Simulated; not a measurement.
# Molecular dynamics of AlNH$_{6}$O$_{3}$ (part 1 of 2)

AlNH$_{6}$O$_{3}$, computed with RKS revPBE/6-31G*.

The geometry comes from this level: PBE0-D4/def2-TZVP. Figures and captions count atoms from 1; the log counts them from 0 in places.

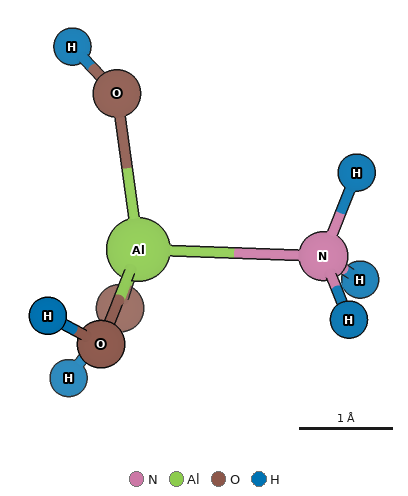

Figure 1. The structure as given in the input (ball-and-stick view, seen at a tilt). Sticks mark near contacts. Bond lengths as drawn: Al–N 2.01 Å, Al–O 1.72 Å, H–N 1.01 Å and H–O 0.95 Å.

**Summary**

| quantity | value |
| --- | --- |
| outcome | finished |
| mean temperature over the second half | 1059 K |
| trajectory | 20 steps, 10 fs |
| ensemble | nve |
| temperature in the input | 1500 K |
| time step | 0.5 fs |
| potential energy (last step) | −14325.5643 eV |
| SCF solution under orbital rotations (last step) | stable |
| largest force (length of the vector) (last step) | 2.400 eV/Å |
| dipole moment (last step) | 2.93 D |
| hardware | 4 threads of Arm Neoverse V2, 23 GiB of memory available, shared host |
| wall time | 18 s (CPU time 64 s) |
| peak memory | 0.13 GiB |

**Remarks**

So short a trajectory is not equilibrated.

**The input**
```yaml
crystal:
  periodic: [false, false, false]
  atoms:
    - {symbol: N, position_ang: [-1.232539, 0.534149, 0.623836]}
    - {symbol: Al, position_ang: [0.444782, -0.195961, -0.218857]}
    - {symbol: O, position_ang: [1.544884, 0.060492, 1.082080]}
    - {symbol: O, position_ang: [0.560482, 0.859645, -1.575397]}
    - {symbol: O, position_ang: [-0.072353, -1.812556, -0.513806]}
    - {symbol: H, position_ang: [-1.012514, 0.973773, 1.511190]}
    - {symbol: H, position_ang: [-1.895227, -0.217039, 0.783972]}
    - {symbol: H, position_ang: [-1.656917, 1.222611, 0.011519]}
    - {symbol: H, position_ang: [2.055755, -0.664271, 1.435742]}
    - {symbol: H, position_ang: [1.353508, 1.368394, -1.728740]}
    - {symbol: H, position_ang: [-0.024459, -2.186138, -1.390941]}
basis:
  gaussian: {orbitals: "6-31G*"}
hamiltonian: {xc: {name: revPBE}}
md: {timestep: 0.5 fs, n_steps: 20, ensemble: nve, temperature: 1500, initial_velocities: maxwell_boltzmann, seed: 67}
```

Run as:
```bash
dft run in.yaml --threads 4 --pin off --events-out ev --progress --plain --max-ram 10444MiB
```

**Log**
```
Functional definition: revPBE
  name "revPBE"
  cite "Zhang & Yang, Phys. Rev. Lett. 80, 890 (1998) doi:10.1103/PhysRevLett.80.890"
  cite "Perdew, Burke & Ernzerhof, Phys. Rev. Lett. 77, 3865 (1996) doi:10.1103/PhysRevLett.77.3865"
  parameter kappa = 1.245
  parameter beta = 0.06672455060314922
  exchange = pbe_x(kappa = kappa, mu = beta*pi^2/3)
  correlation = pbe_c(beta = beta)
1069 factors; their error is unknown
mean field evaluation 1: about -14305.0757 eV, gradient 1.1e2 eV
mean field evaluation 2: about -14237.2001 eV, gradient 2.1e2 eV
mean field evaluation 4: about -14325.4826 eV, gradient 1.6e1 eV
mean field evaluation 8: about -14325.9768 eV, gradient 1.7e-2 eV
mean field evaluation 16: about -14325.9390 eV, gradient 1.9e-5 eV
mean field -14325.93902974 eV, -526.4685488726 hartree, gradient 1.9e-5 eV, S^2 0.000000; 0 other end points of the search recorded, 0 dependent functions left out
the calculation of the forces begins
reference -14325.93909227 eV, -526.4685511708 hartree; 25, 25 occupied and 66, 66 virtual orbitals, 1069 factors
md step     0: t =     0.00 fs  T =  1500.0 K  F+E_penalty+E_count = -14325.93902974 eV  E_kin = 1.745010 eV  conserved = -14324.19401975 eV  (26 SCF iters)
these checks for a lower state are left out or cut short: starts, cluster_reference, orbital_swaps, neighbouring_geometries, increment
1069 factors; their error is unknown
mean field -14325.85413218 eV, -526.4654289449 hartree, gradient 2.0e-5 eV, S^2 0.000000; 0 other end points of the search recorded, 0 dependent functions left out
[... from here on the field's lines of each further geometry are left out, up to the last ...]
md step     1: t =     0.50 fs  T =  1429.8 K  F+E_penalty+E_count = -14325.85413218 eV  E_kin = 1.663326 eV  conserved = -14324.19080649 eV  (29 SCF iters)
md step     2: t =     1.00 fs  T =  1287.9 K  F+E_penalty+E_count = -14325.68320001 eV  E_kin = 1.498254 eV  conserved = -14324.18494614 eV  (29 SCF iters)
md step     3: t =     1.50 fs  T =  1149.0 K  F+E_penalty+E_count = -14325.51619825 eV  E_kin = 1.336682 eV  conserved = -14324.17951591 eV  (29 SCF iters)
md step     4: t =     2.00 fs  T =  1080.9 K  F+E_penalty+E_count = -14325.43579071 eV  E_kin = 1.257486 eV  conserved = -14324.17830471 eV  (28 SCF iters)
md step     5: t =     2.50 fs  T =  1100.4 K  F+E_penalty+E_count = -14325.46201245 eV  E_kin = 1.280163 eV  conserved = -14324.18184987 eV  (28 SCF iters)
md step     6: t =     3.00 fs  T =  1167.4 K  F+E_penalty+E_count = -14325.54442634 eV  E_kin = 1.358045 eV  conserved = -14324.18638150 eV  (28 SCF iters)
md step     7: t =     3.50 fs  T =  1225.5 K  F+E_penalty+E_count = -14325.61421880 eV  E_kin = 1.425716 eV  conserved = -14324.18850278 eV  (29 SCF iters)
md step     8: t =     4.00 fs  T =  1243.3 K  F+E_penalty+E_count = -14325.63447652 eV  E_kin = 1.446366 eV  conserved = -14324.18811013 eV  (29 SCF iters)
md step     9: t =     4.50 fs  T =  1219.7 K  F+E_penalty+E_count = -14325.60582286 eV  E_kin = 1.418977 eV  conserved = -14324.18684625 eV  (29 SCF iters)
md step    10: t =     5.00 fs  T =  1167.9 K  F+E_penalty+E_count = -14325.54469314 eV  E_kin = 1.358655 eV  conserved = -14324.18603800 eV  (29 SCF iters)
md step    11: t =     5.50 fs  T =  1098.6 K  F+E_penalty+E_count = -14325.46393973 eV  E_kin = 1.278005 eV  conserved = -14324.18593475 eV  (30 SCF iters)
md step    12: t =     6.00 fs  T =  1017.0 K  F+E_penalty+E_count = -14325.36884655 eV  E_kin = 1.183138 eV  conserved = -14324.18570836 eV  (30 SCF iters)
md step    13: t =     6.50 fs  T =   932.5 K  F+E_penalty+E_count = -14325.26883471 eV  E_kin = 1.084764 eV  conserved = -14324.18407080 eV  (31 SCF iters)
md step    14: t =     7.00 fs  T =   871.0 K  F+E_penalty+E_count = -14325.19426067 eV  E_kin = 1.013297 eV  conserved = -14324.18096349 eV  (29 SCF iters)
md step    15: t =     7.50 fs  T =   872.1 K  F+E_penalty+E_count = -14325.19356454 eV  E_kin = 1.014528 eV  conserved = -14324.17903674 eV  (30 SCF iters)
md step    16: t =     8.00 fs  T =   956.1 K  F+E_penalty+E_count = -14325.29367321 eV  E_kin = 1.112326 eV  conserved = -14324.18134733 eV  (29 SCF iters)
md step    17: t =     8.50 fs  T =  1092.8 K  F+E_penalty+E_count = -14325.45831761 eV  E_kin = 1.271349 eV  conserved = -14324.18696898 eV  (29 SCF iters)
md step    18: t =     9.00 fs  T =  1211.9 K  F+E_penalty+E_count = -14325.60180808 eV  E_kin = 1.409885 eV  conserved = -14324.19192290 eV  (30 SCF iters)
md step    19: t =     9.50 fs  T =  1248.8 K  F+E_penalty+E_count = -14325.64642504 eV  E_kin = 1.452827 eV  conserved = -14324.19359833 eV  (30 SCF iters)
the calculation of the forces begins
reference -14325.56428441 eV, -526.4547772359 hartree; 25, 25 occupied and 66, 66 virtual orbitals, 1069 factors
1069 factors; their error is unknown
mean field evaluation 192: about -14325.5642 eV, gradient 4.0e-3 eV
mean field -14325.56422129 eV, -526.4547749162 hartree, gradient 2.1e-5 eV, S^2 0.000000; 1 other end points of the search recorded, 0 dependent functions left out
the calculation of the forces begins
reference -14325.56428441 eV, -526.4547772359 hartree; 25, 25 occupied and 66, 66 virtual orbitals, 1069 factors
md step    20: t =    10.00 fs  T =  1179.8 K  F+E_penalty+E_count = -14325.56422129 eV  E_kin = 1.372560 eV  conserved = -14324.19166161 eV  (29 SCF iters)
```

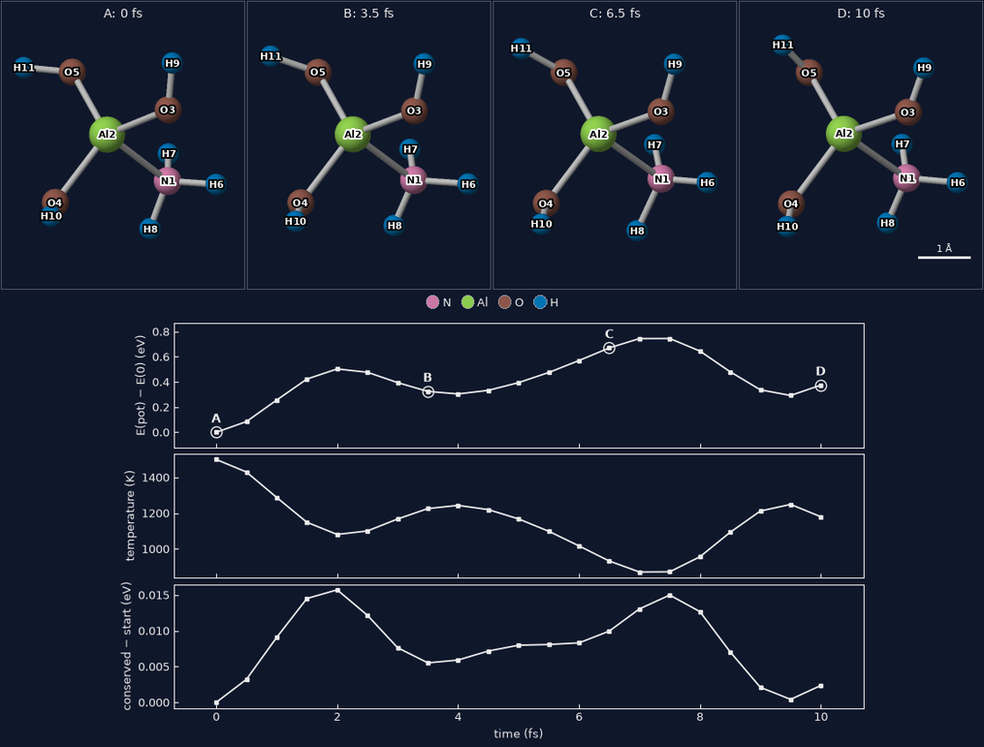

Figure 2. Frames of the molecular dynamics (ball-and-stick, seen at a tilt) above the curves, on which the letters mark them. The trajectory kept here has 21 frames over 10 fs. The temperature starts at 1500 K, ranges from 871 to 1500 K and averages 1059 K over the second half. The potential energy ends 0.375 eV above its first value. The conserved quantity stays within 0.016 eV. After an unweighted best fit of the last frame on the first, the root-mean-square displacement is 0.23 Å, and H11 has moved furthest (0.48 Å).

```
Total energy: -14325.56428441 eV, -526.4547772359 hartree
Atom 0 at    -1.202961     0.483908     0.671574 Å, force     1.620936     0.098645     1.127416 eV/Å
Atom 1 at     0.512966    -0.190490    -0.237854 Å, force    -1.654861    -0.585397    -0.879183 eV/Å
Atom 2 at     1.517882     0.112885     1.103517 Å, force     0.354885     1.247674    -0.042051 eV/Å
Atom 3 at     0.585527     0.903094    -1.616513 Å, force    -0.435585    -0.573050     0.070819 eV/Å
Atom 4 at    -0.244430    -1.866171    -0.550143 Å, force     0.027150     2.264712     0.793474 eV/Å
Atom 5 at    -1.023079     0.939732     1.592665 Å, force    -0.188144    -0.434942    -0.742749 eV/Å
Atom 6 at    -1.696916    -0.381078     0.765040 Å, force    -0.882065    -0.820928     0.318211 eV/Å
Atom 7 at    -1.663125     1.096795     0.047635 Å, force    -1.014881     1.097298    -0.922421 eV/Å
Atom 8 at     1.939687    -0.524140     1.650026 Å, force     0.784864    -1.183776     0.867505 eV/Å
Atom 9 at     1.262541     1.556613    -1.814480 Å, force     0.439739     0.147700     0.133044 eV/Å
Atom 10 at     0.527190    -2.309141    -0.883926 Å, force     0.947962    -1.257937    -0.724068 eV/Å
Dipole moment:    -0.195007     0.246287     0.522075 e Å
```

**Trajectory as extended XYZ (Å, eV, eV/Å), 21 frames, from step=0 to step=20**
```
11
Properties=species:S:1:pos:R:3:forces:R:3 step=0 time_fs=0.0 energy=-14325.93903 temperature=1500.0
N    -1.2325    0.5341    0.6238    0.0927  -0.0406  -0.0470
Al    0.4448   -0.1960   -0.2189    0.1254  -0.0530  -0.0587
O     1.5449    0.0605    1.0821    0.1042   0.8647   0.4265
O     0.5605    0.8596   -1.5754   -0.7408   0.1328  -0.6170
O    -0.0724   -1.8126   -0.5138   -0.3832  -0.5580   0.6997
H    -1.0125    0.9738    1.5112    0.1005   0.2356   0.4715
H    -1.8952   -0.2170    0.7840   -0.3625  -0.3859   0.0899
H    -1.6569    1.2226    0.0115   -0.2384   0.3688  -0.3122
H     2.0558   -0.6643    1.4357    0.4411  -0.6900   0.2348
H     1.3535    1.3684   -1.7287    0.7542   0.3935  -0.0834
H    -0.0245   -2.1861   -1.3909    0.1067  -0.2679  -0.8040
11
Properties=species:S:1:pos:R:3:forces:R:3 step=1 time_fs=0.5 energy=-14325.85413 temperature=1429.8
N    -1.2329    0.5323    0.6238    1.4698  -0.3578   2.1469
Al    0.4487   -0.1952   -0.2193    0.0115  -0.1615  -0.1344
O     1.5423    0.0624    1.0817   -0.0492   1.1863   0.3114
O     0.5618    0.8613   -1.5766   -0.6380   0.1575  -0.6170
O    -0.0818   -1.8149   -0.5153   -0.4432  -0.0740   1.3410
H    -0.9998    0.9873    1.5428   -0.2782  -0.4456  -0.8482
H    -1.8780   -0.2245    0.7741   -0.6122  -0.6725   0.2358
H    -1.6429    1.1914    0.0277   -0.9881   1.6230  -1.3724
H     2.0467   -0.6509    1.4470    0.6726  -1.0053   0.4123
H     1.3486    1.3815   -1.7368    0.6445   0.3253  -0.0510
H     0.0151   -2.1991   -1.3706    0.2105  -0.5754  -1.4243
11
Properties=species:S:1:pos:R:3:forces:R:3 step=2 time_fs=1.0 energy=-14325.68320 temperature=1287.9
N    -1.2330    0.5304    0.6242    2.7141  -0.9442   4.0559
Al    0.4527   -0.1945   -0.2198   -0.1025  -0.2585  -0.2130
O     1.5397    0.0644    1.0813   -0.1000   1.3701   0.2610
O     0.5629    0.8629   -1.5779   -0.4546   0.2427  -0.6382
O    -0.0913   -1.8173   -0.5166   -0.5200   0.2535   1.6238
H    -0.9877    0.9997    1.5723   -0.5768  -0.9446  -1.8195
H    -1.8623   -0.2335    0.7647   -0.7882  -0.8852   0.3570
H    -1.6313    1.1640    0.0406   -1.7588   2.8893  -2.4709
H     2.0392   -0.6399    1.4592    0.8023  -1.1801   0.5271
H     1.3453    1.3954   -1.7450    0.4544   0.1969   0.0022
H     0.0552   -2.2135   -1.3537    0.3300  -0.7397  -1.6854
11
Properties=species:S:1:pos:R:3:forces:R:3 step=3 time_fs=1.5 energy=-14325.51620 temperature=1149.0
N    -1.2327    0.5283    0.6253    3.5894  -1.4653   5.4092
Al    0.4567   -0.1938   -0.2202   -0.2165  -0.3448  -0.2955
O     1.5371    0.0667    1.0810   -0.0205   1.3802   0.3065
O     0.5641    0.8646   -1.5792   -0.2249   0.3690  -0.6747
O    -0.1009   -1.8196   -0.5177   -0.5335   0.3613   1.4764
H    -0.9770    1.0099    1.5975   -0.7976  -1.2827  -2.4776
H    -1.8484   -0.2446    0.7562   -0.8672  -0.9817   0.4443
H    -1.6238    1.1435    0.0476   -2.3351   3.8128  -3.2904
H     2.0337   -0.6318    1.4727    0.8026  -1.1782   0.5478
H     1.3431    1.4098   -1.7532    0.2186   0.0282   0.0699
H     0.0960   -2.2297   -1.3408    0.3845  -0.6989  -1.5160
11
Properties=species:S:1:pos:R:3:forces:R:3 step=4 time_fs=2.0 energy=-14325.43579 temperature=1080.9
N    -1.2317    0.5259    0.6273    3.8782  -1.5589   5.9341
Al    0.4606   -0.1932   -0.2207   -0.3309  -0.4221  -0.3817
O     1.5345    0.0692    1.0807    0.1869   1.2203   0.4580
O     0.5652    0.8664   -1.5807    0.0141   0.5120  -0.7176
O    -0.1105   -1.8219   -0.5186   -0.4204   0.2543   0.9674
H    -0.9682    1.0170    1.6168   -0.9518  -1.4945  -2.8836
H    -1.8366   -0.2581    0.7488   -0.8436  -0.9385   0.4953
H    -1.6220    1.1322    0.0467   -2.4938   4.0440  -3.4937
H     2.0300   -0.6265    1.4875    0.6754  -1.0030   0.4634
H     1.3414    1.4242   -1.7613   -0.0253  -0.1561   0.1438
H     0.1378   -2.2475   -1.3315    0.3111  -0.4575  -0.9852
11
Properties=species:S:1:pos:R:3:forces:R:3 step=5 time_fs=2.5 energy=-14325.46201 temperature=1100.4
N    -1.2301    0.5233    0.6303    3.5347  -1.1052   5.5662
Al    0.4645   -0.1925   -0.2213   -0.4460  -0.4919  -0.4709
O     1.5319    0.0718    1.0805    0.4906   0.9317   0.6995
O     0.5662    0.8682   -1.5823    0.2303   0.6471  -0.7574
O    -0.1203   -1.8242   -0.5193   -0.1677   0.0009   0.2646
H    -0.9617    1.0206    1.6292   -1.0510  -1.6091  -3.0904
H    -1.8268   -0.2738    0.7425   -0.7293  -0.7576   0.5135
H    -1.6261    1.1306    0.0374   -2.1651   3.4946  -2.9662
H     2.0280   -0.6236    1.5035    0.4512  -0.6970   0.2881
H     1.3396    1.4383   -1.7690   -0.2451  -0.3320   0.2149
H     0.1803   -2.2664   -1.3246    0.0976  -0.0815  -0.2619
```
